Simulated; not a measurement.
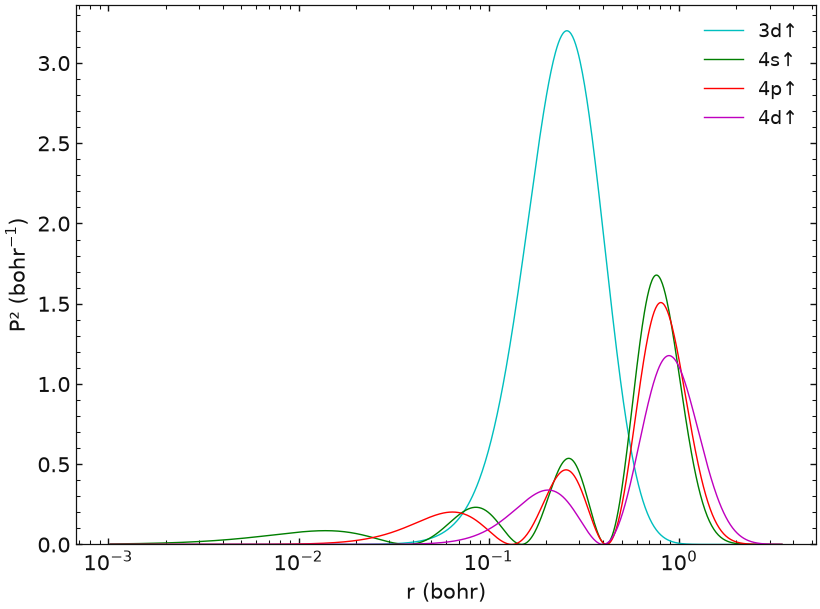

In⁶⁺ (Z = 49, 43 electrons) in the configuration [Ar] 3d10 4s1 4p6 4d8 (high spin). The calculation used the in-house radial solver at this level: scalar-relativistic Kohn-Sham, BLYP, spin-polarised, spherical densities, finite nucleus.

The plot shows the radial probability densities P² of 4p up, 4d up, 3d up and 4s up.

### Read the plot.

3d up: outer maximum at 0.258 bohr, ⟨r⟩ = 0.324 bohr, 0 nodes, eigenvalue −529.5 eV; 4s up: outer maximum at 0.763 bohr, ⟨r⟩ = 0.830 bohr, 3 nodes, eigenvalue −211.7 eV; 4p up: outer maximum at 0.804 bohr, ⟨r⟩ = 0.889 bohr, 2 nodes, eigenvalue −168.9 eV; 4d up: outer maximum at 0.888 bohr, ⟨r⟩ = 1.03 bohr, 1 node, eigenvalue −105.5 eV.

Cost: the run behind this took 0.2 s of wall time on one thread (processor not recorded).
